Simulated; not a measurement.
# B_i (4-fold void) (+1) in a 54-atom cell of BP (F-43m)

Wanted: the geometry of B_i (4-fold void) at charge +1 in BP (F-43m), and the states that it brings. We take a cell of 54 host atoms with 1 B put in.

Method: plane-wave PAW DFT, r2SCAN; relaxation and single points of a defect supercell at fixed charge in a uniform background.

## 1. The structure

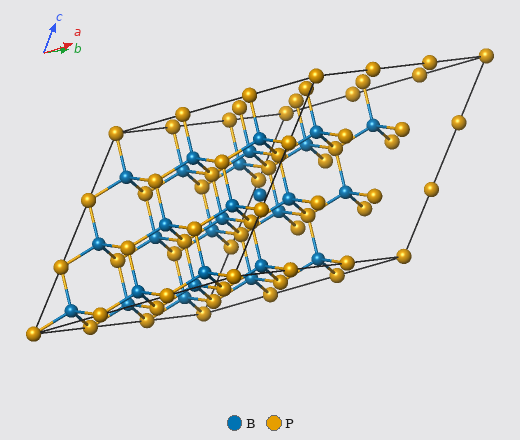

The starting structure, seen from a free direction (boron blue, phosphorus orange). Bonds to atoms that aren't drawn are left out. Some periodic images of atoms are drawn too.

The cell holds 55 atoms: 28 B and 27 P. Its edges and angles: a = 9.623 Å, b = 9.623 Å, c = 9.623 Å, α = 60.0°, β = 60.0°, γ = 60.0°. It derives from BP (space group F-43m). Nearest the centre at fractional (0.750, 0.083, 0.750): B55 at 0.00 Å, B41 at 1.96 Å, B5 at 1.96 Å, B37 at 1.96 Å, B47 at 1.96 Å, P52 at 2.27 Å, P36 at 2.27 Å, P54 at 2.27 Å. The cell carries charge +1.

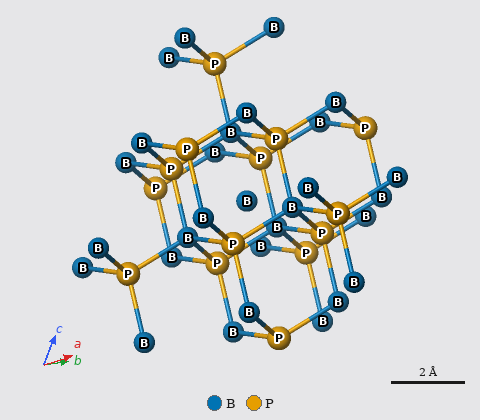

The atoms within 5 Å of the centre.

Coordinates:

```xyz
55
Lattice="0.0000 6.8046 6.8046 6.8046 0.0000 6.8046 6.8046 6.8046 0.0000" Properties=species:S:1:pos:R:3 pbc="T T T"
B     0.0000    0.0000    0.0000
P     3.4023    3.4023    3.4023
B     2.2682    2.2682    0.0000
P     5.6705    5.6705    3.4023
B     4.5364    4.5364    0.0000
P     7.9386    7.9386    3.4023
B     2.2682    0.0000    2.2682
P     5.6705    3.4023    5.6705
B     4.5364    2.2682    2.2682
P     7.9386    5.6705    5.6705
B     6.8046    4.5364    2.2682
P    10.2068    7.9386    5.6705
B     4.5364    0.0000    4.5364
P     7.9386    3.4023    7.9386
B     6.8046    2.2682    4.5364
P    10.2068    5.6705    7.9386
B     9.0727    4.5364    4.5364
P    12.4750    7.9386    7.9386
B     0.0000    2.2682    2.2682
P     3.4023    5.6705    5.6705
B     2.2682    4.5364    2.2682
P     5.6705    7.9386    5.6705
B     4.5364    6.8046    2.2682
P     7.9386   10.2068    5.6705
B     2.2682    2.2682    4.5364
P     5.6705    5.6705    7.9386
B     4.5364    4.5364    4.5364
P     7.9386    7.9386    7.9386
B     6.8046    6.8046    4.5364
P    10.2068   10.2068    7.9386
B     4.5364    2.2682    6.8046
P     7.9386    5.6705   10.2068
B     6.8046    4.5364    6.8046
P    10.2068    7.9386   10.2068
B     9.0727    6.8046    6.8046
P    12.4750   10.2068   10.2068
B     0.0000    4.5364    4.5364
P     3.4023    7.9386    7.9386
B     2.2682    6.8046    4.5364
P     5.6705   10.2068    7.9386
B     4.5364    9.0727    4.5364
P     7.9386   12.4750    7.9386
B     2.2682    4.5364    6.8046
P     5.6705    7.9386   10.2068
B     4.5364    6.8046    6.8046
P     7.9386   10.2068   10.2068
B     6.8046    9.0727    6.8046
P    10.2068   12.4750   10.2068
B     4.5364    4.5364    9.0727
P     7.9386    7.9386   12.4750
B     6.8046    6.8046    9.0727
P    10.2068   10.2068   12.4750
B     9.0727    9.0727    9.0727
P    12.4750   12.4750   12.4750
B     5.6705   10.2068    5.6705
```

Screening for the image-charge correction: ε∞ = 9.31, ε0 = 9.42, computed on the host (DFPT, PBEsol, on the r2SCAN cell), and a cell off the functional's own equilibrium shifts the ionic part.

The cell's shortest repeat is 9.6 Å.

## 2. Geometry, r2SCAN

Each atom starts 0.05 Å or so off its site in a random direction: a symmetric start keeps its symmetry, and would miss off-centre moves and Jahn–Teller distortions. Forces are taken on a 2×2×2 shifted mesh. The cell holds 1 electron fewer than the neutral one, with a uniform background that keeps it neutral on the whole.

qp1.relax/input.yaml

```yaml
crystal:
  lattice:
    - [0.0, 2.26818541, 2.26818541]
    - [2.26818541, 0.0, 2.26818541]
    - [2.26818541, 2.26818541, 0.0]
  atoms:
    - { symbol: B, position: [0.0, 0.0, 0.0] }
    - { symbol: P, position: [0.75, 0.75, 0.75] }
  supercell: [3, 3, 3]
  defects: [{ interstitial: { symbol: B, position: [0.75, 0.083333, 0.75] } }]
total_charge: 1
basis:
  ecutwfc: 500
  xc_grid: 2
hamiltonian:
  xc: r2scan
  pseudopotentials: { kind: paw, paw: { folder: soft_1 } }
kpoints:
  mp_grid: { grid: [2, 2, 2], shift: [0.5, 0.5, 0.5] }
scf:
  occupations: { method: fixed }
  max_iter: 100
output:
  forces: true
  charged_corrections: { epsilon: 9.31, static_epsilon: 9.42 }
relax:
  f_tol: 0.02
  max_steps: 80
  random_displacement: { amplitude: 0.05, seed: 4973 }
checkpoint:
  write: "../qp1.relax.run"
  compress: false
  write_wavefunctions: true
  write_every: 100000
```

Command:

```console
$ dft run input.yaml --threads 4 --pin off --max-ram 7536MiB --backend cpu --events-out ev --progress --plain --runs-dir out
```

Numbers of over 12 decimals in the logs are rounded to 6 here.

Output:

```text
[... repeated set-up lines and file paths are left out, and long positions are rounded to six places ...]
Engine: dft, x86_64-unknown-linux-gnu
Pseudopotentials: kind: paw
Pseudopotential: B, paw, valence charge 3, recommended cutoff 500 eV (meta_gga), soft_1/B.paw
Pseudopotential: P, paw, valence charge 5, recommended cutoff 500 eV (meta_gga), soft_1/P.paw
Functional definition: r2SCAN
  parameter k0 = 0.174
  parameter k1 = 0.065
  parameter a1 = 4.9479
  exchange = r2scan_x(k0 = k0, k1 = k1, a1 = a1)
  correlation = r2scan_c
Crystal: 55 atoms, lattice volume = 630.129 Å³
Basis set: ecut = 500 eV, 16049 PW (Γ), exchange–correlation on 144×144×144 points (8 copies of the dense FFT grid, shifted against one another)
Bands: 164, of which v1, the nominal top of the filled ones, is band 109 counted from 1 (108 counted from 0)
Symmetry: 1 space group operations
k-points: 4 of 8 (time reversal used)
Non-local potential: B, projectors of the file, l = 0: 2, l = 1: 2, l = 2: 1
Non-local potential: P, projectors of the file, l = 0: 2, l = 1: 2, l = 2: 1
PAW form: soft (Blöchl's): semilocal exchange-correlation on the pseudo side does not see the compensation charge
PAW frozen core: B, regenerated for the run's functional (the file was generated under x = pbe(κ = 0.804, μ = 0.219515), c = pbe(β = 0.066725))
PAW frozen core: P, regenerated for the run's functional (the file was generated under x = pbe(κ = 0.804, μ = 0.219515), c = pbe(β = 0.066725))
PAW one-centre angular grid: B, 302 points (default); XC on 223 of its mesh's 2233 points in the sphere
PAW one-centre angular grid: P, 302 points (default); XC on 160 Gauss nodes
Initial density: superposition of atomic densities (chi_scale 0.1, normalization cell, long waves kept (reshape's long-wave potential 0.02 eV rms))
Initial wavefunctions: pseudopotential atomic-orbital guess
Functional: x = r2scan, c = r2scan; τ floored in thin density (d = 2e-4 eV/Å³)
SCF iter   1: F=—  HF=-24919.546773 eV  |F-HF|=—  |Δ(HF+E_count)|=         —  Δρ=8.60e-2  dr2=5.10e1  dr2_τ=5.76e0  ethr=3.10e-3  ⟨swp⟩=6.0  Hψ=2322  notcnv=0  defer=208
preconditioner: auto → Resta (q_TF=auto, 2.286 Å⁻¹)  ε∞=4.5  [insulator: Δε(μ)=0.990 eV  Ē_g=11.677 eV  n_scr=136 (ndim 8)  ℏωp=21.8 eV  f_vac=0.000  ε∞_Penn≈4.5]
SCF iter   2: F=—  HF=-24909.837829 eV  |F-HF|=—  |Δ(HF+E_count)|=    9.71e0  Δρ=4.28e-2  dr2=1.12e1  dr2_τ=2.40e-1  ethr=3.10e-3  ⟨swp⟩=3.0  Hψ=1149  notcnv=0  defer=211
SCF iter   3: F=—  HF=-24908.751282 eV  |F-HF|=—  |Δ(HF+E_count)|=    1.09e0  Δρ=8.54e-3  dr2=5.04e-1  dr2_τ=1.69e-2  ethr=3.10e-3  ⟨swp⟩=2.0  Hψ=781  notcnv=0  defer=204
SCF iter   4: F=—  HF=-24908.778374 eV  |F-HF|=—  |Δ(HF+E_count)|=   2.71e-2  Δρ=1.57e-3  dr2=1.25e-2  dr2_τ=7.97e-4  ethr=2.31e-4  ⟨swp⟩=2.2  Hψ=852  notcnv=0  defer=212
SCF iter   5: F=—  HF=-24908.782672 eV  |F-HF|=—  |Δ(HF+E_count)|=   4.30e-3  Δρ=3.52e-4  dr2=1.77e-3  dr2_τ=7.07e-5  ethr=5.74e-6  ⟨swp⟩=3.8  Hψ=890  notcnv=0  defer=212
SCF iter   6: F=—  HF=-24908.782398 eV  |F-HF|=—  |Δ(HF+E_count)|=   2.74e-4  Δρ=6.83e-5  dr2=4.24e-5  dr2_τ=1.29e-6  ethr=8.12e-7  ⟨swp⟩=3.0  Hψ=830  notcnv=0  defer=212
SCF iter   7: F=-24908.782398 eV  HF=-24908.782398 eV  |F-HF|=3.64e-7  |Δ(HF+E_count)|=   3.60e-7  Δρ=1.36e-5  dr2=1.12e-6  dr2_τ=6.43e-8  ethr=4.59e-9  ⟨swp⟩=6.0  Hψ=2184  notcnv=0
SCF 1 converged in 7 iterations: F = -24908.782398 eV  dr2 = 1.12e-6
  greatest PAW one-centre occupation: 0.769 electrons in one spin orbital (limit 2), on the P atom at site 39 (counted from 0), in its partial waves of l = 0
relax step   1: F+E_penalty+E_count = -24908.78239797 eV  Δ(F+E_penalty+E_count) = +0.000e0 eV  max|allowed force component| = 2.902e0 eV/Å  Δτ_max = 0.0000 Å  (7 SCF iters, dr2 threshold 1.00e-5 eV, accepted)
[... the SCF cycles and remarks between the steps are left out from here to the last step ...]
relax step   2: F+E_penalty+E_count = -24910.25664920 eV  Δ(F+E_penalty+E_count) = -1.474e0 eV  max|allowed force component| = 1.223e0 eV/Å  Δτ_max = 0.0724 Å  (5 SCF iters, dr2 threshold 1.00e-4 eV, accepted)
relax step   3: F+E_penalty+E_count = -24910.61906668 eV  Δ(F+E_penalty+E_count) = -3.624e-1 eV  max|allowed force component| = 7.304e-2 eV/Å  Δτ_max = 0.0569 Å  (4 SCF iters, dr2 threshold 9.34e-5 eV, accepted)
relax step   4: F+E_penalty+E_count = -24910.62021957 eV  Δ(F+E_penalty+E_count) = -1.153e-3 eV  max|allowed force component| = 3.467e-2 eV/Å  Δτ_max = 0.0125 Å  (5 SCF iters, accepted)
relax step   5: F+E_penalty+E_count = -24910.62035105 eV  Δ(F+E_penalty+E_count) = -1.315e-4 eV  max|allowed force component| = 2.560e-2 eV/Å  Δτ_max = 0.0076 Å  (5 SCF iters, accepted)
SCF iter   1: F=—  HF=-24910.620623 eV  |F-HF|=—  |Δ(HF+E_count)|=         —  Δρ=1.28e-4  dr2=1.61e-4  dr2_τ=4.90e-5  ethr=7.91e-7  ⟨swp⟩=5.0  Hψ=1309  notcnv=0  defer=211
SCF iter   2: F=—  HF=-24910.620626 eV  |F-HF|=—  |Δ(HF+E_count)|=   3.05e-6  Δρ=6.95e-5  dr2=2.71e-5  dr2_τ=3.40e-7  ethr=7.41e-8  ⟨swp⟩=3.0  Hψ=1034  notcnv=0  defer=211
SCF iter   3: F=—  HF=-24910.620414 eV  |F-HF|=—  |Δ(HF+E_count)|=   2.12e-4  Δρ=1.56e-5  dr2=1.08e-6  dr2_τ=4.45e-8  ethr=1.24e-8  ⟨swp⟩=2.0  Hψ=805  notcnv=0  defer=210
SCF iter   4: F=-24910.620415 eV  HF=-24910.620415 eV  |F-HF|=6.35e-9  |Δ(HF+E_count)|=   1.32e-7  Δρ=2.79e-6  dr2=4.77e-8  dr2_τ=1.44e-9  ethr=4.59e-11  ⟨swp⟩=6.0  Hψ=2191  notcnv=0
SCF 6 converged in 4 iterations: F = -24910.620415 eV  dr2 = 4.77e-8
relax step   6: F+E_penalty+E_count = -24910.62041453 eV  Δ(F+E_penalty+E_count) = -6.348e-5 eV  max|allowed force component| = 1.848e-2 eV/Å  Δτ_max = 0.0037 Å  (4 SCF iters, accepted)
NSCF: frozen V_eff on 4 k-points
the band table was solved once a step of the walk had ended and its energy, with any forces and stress, was formed, with the checks that follow a solve (4002 applications of the Hamiltonian). They found nothing against the state; [...]
iter 1 solved again at ethr=2.19e-11 eV; its pass at ethr=3.10e-3 eV (dr2=4.77e-8 eV) is discarded
SCF iter   1: F=—  HF=-24910.620415 eV  |F-HF|=—  |Δ(HF+E_count)|=         —  Δρ=2.79e-6  dr2=4.77e-8  dr2_τ=1.44e-9  ethr=2.19e-11  ⟨swp⟩=1.0  Hψ=1828  notcnv=0
SCF iter   2: F=-24910.620415 eV  HF=-24910.620415 eV  |F-HF|=5.38e-9  |Δ(HF+E_count)|=   8.57e-9  Δρ=1.74e-6  dr2=1.71e-8  dr2_τ=1.96e-10  ethr=2.19e-11  ⟨swp⟩=4.0  Hψ=1436  notcnv=0
SCF 7 converged in 2 iterations: F = -24910.620415 eV  dr2 = 1.71e-8
NSCF: frozen V_eff on 4 k-points
the band table was solved once a step of the walk had ended and its energy, with any forces and stress, was formed, with the checks that follow a solve (2457 applications of the Hamiltonian). They found nothing against the state; [...]
SCF converged after 2 iterations
Free energy (F): -24910.620415 eV
Harris-Foulkes:  -24910.620415 eV  (|F-HF|=5.38e-9)
Internal energy: -24910.620415 eV  (E = F + TS)
E sigma→0 (E₀):  -24910.620415 eV
Fermi energy:    9.958612 eV
--- Per-component energies (eV) ---
  E_band       = 540.661483
  E_kinetic    = 3294.050415
  E_local      = -1638.186070  (includes V_loc(G=0)·N_el)
  E_nonlocal   = 1057.709657
  E_hartree    = 471.434969
  E_xc         = -2763.810040
  E_vxc        = -2973.076464  (∫ρ·V_xc dr)
  E_paw        = -17510.563457  (= ΣΔE_a)
  E_vpaw       = -277.943113  (= ΣTr[D̂ρ^β])
  E_aug_tail   = 0.000008  (compensation charges beyond the density's cutoff)
  E_vtau       = 135.237153  (kinetic-family band-sum trace: ∫τ·v_τ [+ j·A + Jᵃ·Aᵃ] dr)
  E_ewald      = -7818.286773
  E_core_change = -2.969123  (= ΣΔE_core)
  E_smearing   = -0.000000  (= −TS)
  E_closure    = 0.000000  (closes the sum)
  E_deformation_potential = 16.462148  (in the stress; not in F)
  Σ components = -24910.620415   (vs F -24910.620415, Δ=0.00e0)
--- Forces (eV/Å), atoms counted from 1 ---
  atom   1  B      0.00120354    -0.00097157    -0.00290383
  atom   2  P      0.00162232     0.00042230     0.00692304
  [... 2 atoms left out ...]
  atom   5  B      0.00336754    -0.00620161    -0.00890732
  [... 16 atoms left out ...]
  atom  22  P     -0.00229362     0.00193364     0.01146289
  [... 1 atom left out ...]
  atom  24  P      0.00124747     0.00847356     0.01842475
  [... 11 atoms left out ...]
  atom  36  P     -0.00673744     0.00593090     0.00539336
  atom  37  B     -0.00180994    -0.00505727    -0.00661805
  [... 3 atoms left out ...]
  atom  41  B      0.00068956    -0.00410056    -0.00808954
  [... 5 atoms left out ...]
  atom  47  B     -0.00499994     0.00055120    -0.01338356
  [... 4 atoms left out ...]
  atom  52  P     -0.00011132     0.00386673     0.00158251
  [... 1 atom left out ...]
  atom  54  P      0.00196631     0.00334167     0.00807936
  atom  55  B      0.00332397    -0.00623868    -0.00252529
  max |Σ_I F_I| component: 2.65e-3 eV/Å
--- Charged-cell corrections in eV (Makov–Payne, q = +1.000 e, ε = 9.420) ---
  F (periodic)     = -24910.620415  (uncorrected; the corrections below are reported, never added to it)
  E_corr1          = +0.257494  (monopole, q²α_M/2εL)
  F Makov-Payne    = -24910.362920  (F + E_corr1; no measured alignment; for a localised charge, not one spread in a band: unchecked)
  no potential alignment in this run, which stands beside a crystal: run the host's input off dft write-host-input, and read the two finished runs by dft place-levels (neither reads a slab, a wire or a sheet, whose cell leaves a vacuum)
--- Band table (eV) ---
  k-point 0: bands = ["-7.0935", "-6.0670", "-5.4644", "-5.2078", [... 156 left out ...] "15.7832", "15.7838", "16.5667", "16.6457"]
  k-point 1: bands = ["-6.8890", "-6.2509", "-5.8890", "-5.5302", [... 156 left out ...] "15.7332", "15.7846", "15.9063", "15.9362"]
  [... further k-points left out ...]
--- Relaxed structure (6 steps of the walk, 6 accepted, 0 SCFs on fresh bases) ---
  F+E_penalty+E_count = -24910.62041453 eV   max|allowed force component| = 1.848e-2 eV/Å
  atoms:
    - { symbol: B, position: [0.001802, 0.000894, 0.000425] }
    - { symbol: P, position: [0.250949, 0.250148, 0.249607] }
    [... 2 atoms left out ...]
    - { symbol: B, position: [-0.004114, 0.002020, 0.667599] }
    [... 16 atoms left out ...]
    - { symbol: P, position: [0.578863, 0.255386, 0.577608] }
    [... 1 atom left out ...]
    - { symbol: P, position: [0.578610, 0.255378, 0.921011] }
    [... 11 atoms left out ...]
    - { symbol: P, position: [0.578856, 0.911997, 0.921012] }
    - { symbol: B, position: [0.669036, 0.002111, -0.005705] }
    [... 3 atoms left out ...]
    - { symbol: B, position: [0.669401, 0.002455, 0.668028] }
    [... 5 atoms left out ...]
    - { symbol: B, position: [0.669030, 0.328766, 0.667665] }
    [... 4 atoms left out ...]
    - { symbol: P, position: [0.922387, 0.911910, 0.577498] }
    [... 1 atom left out ...]
    - { symbol: P, position: [0.922369, 0.911665, 0.921067] }
    - { symbol: B, position: [0.751567, 0.083648, 0.749351] }
```

Wall time 2.1 min (4 threads of Intel Xeon Platinum 8375C at 2.90GHz (Ice Lake), shared host); peak memory 3.1 GiB.

Step by step:

```csv
step,energy less that of the first step (eV),largest force component (eV/Å)
1,0.0000,2.9022
2,-1.4743,1.2225
3,-1.8367,0.0730
4,-1.8378,0.0347
5,-1.8380,0.0256
6,-1.8380,0.0185
```

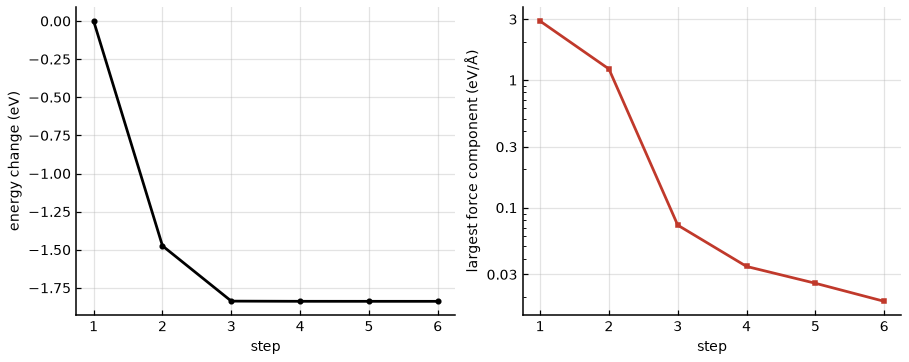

Energy and largest force along the relaxation.

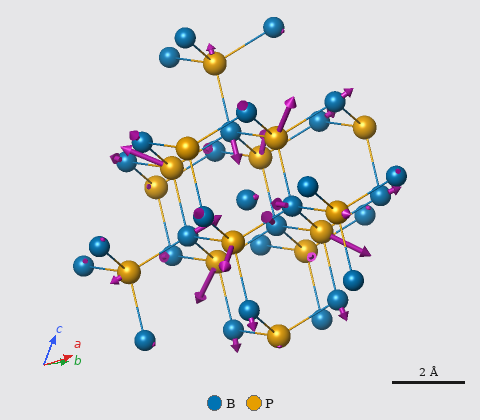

Displacements in the relaxation from the typed sites near the centre, exaggerated, the mean shift taken out; the longest in the cell stands for 0.07 Å.

The atoms that moved most (Å, from the sites as typed, ahead of the random displacement, the mean shift of all atoms taken out):

```csv
atom,dx,dy,dz,length
P52,-0.070,-0.001,-0.001,0.070
P36,0.000,-0.001,-0.070,0.070
P22,0.000,-0.069,-0.001,0.069
P54,-0.002,0.069,-0.003,0.069
P40,-0.002,-0.003,0.069,0.069
P24,0.068,-0.003,-0.003,0.068
B41,0.028,0.028,0.028,0.048
B37,-0.022,-0.023,0.023,0.040
```

The largest force component ends at 0.0185 eV/Å, within the tolerance of 0.02 eV/Å. The energy fell by 1.84 eV, counted from the randomly displaced start.

Neighbours of B55 at the end:

```csv
atom,distance (Å)
B5,1.920
B41,1.923
B37,1.925
B47,1.926
P54,2.331
P40,2.331
P24,2.337
P52,2.338
P36,2.343
P22,2.344
```

(Continued in part 2 of 2.)

[Logs are printed without paths, hosts, clocks, repeated set-up lines and the standing remarks that a program may print on its own settings, such as how far it seeks lower states.]

[Hosts, paths, dates, database ids (printed as entryN), source tags and the programs' standing remarks are cut or masked in the printed files.]

[A defect's name tells the site on which it was built; relaxed atoms can leave that site.]

[For some hosts the program warned that the k-mesh of the response run may be too coarse for force constants and the static dielectric constant; such warnings are not shown here.]
